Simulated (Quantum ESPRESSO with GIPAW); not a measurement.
# LiNH₂: ¹⁵N shift tensor and powder pattern

LiNH₂, monoclinic, space group Cc (No. 9). Shieldings were computed by the GIPAW method with PBEsol in Quantum ESPRESSO, after the atoms had been relaxed in the given cell. The plot shows what the N site would give in a powder that doesn't spin, from the shielding tensor alone; couplings to other nuclei are left out, and 0.65 ppm of broadening is added. No reference line is used, so all values count from the isotropic shift.

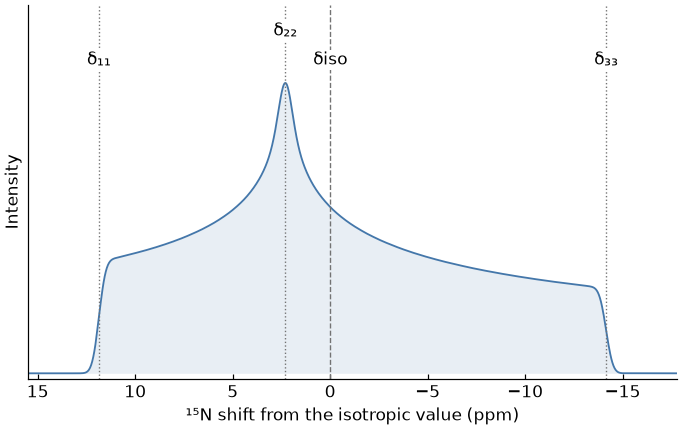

Each N atom has two H at 1.04 Å. The pattern begins at δ₁₁ = 11.9 ppm, peaks at δ₂₂ = 2.3 ppm and ends at δ₃₃ = −14.2 ppm: the shifts with the field along each of the tensor's own axes. The span is 26.1 ppm and the skew 0.26. Fast spinning at the magic angle would gather all this into one line at zero, the mean of the three. NMR of LiNH₂ has been measured on another structure (I4̄).

Measured cost of this study's runs, whether or not they are used above (PBEsol, LiH2N, 8 atoms, k-mesh 6×6×4, cutoff 55 Ry), all on 4 MPI ranks of Arm Neoverse V1, shared host:

| program | run | wall time |
| --- | --- | --- |
| Quantum ESPRESSO's pw.x | SCF | 17 s |
| Quantum ESPRESSO's gipaw.x | NMR shieldings | 4.6 min |

Each time is that of one step. Some steps read the files of earlier runs, which need not all be listed here.

[This study's Quantum ESPRESSO runs used a patched development version (8.0dev).]
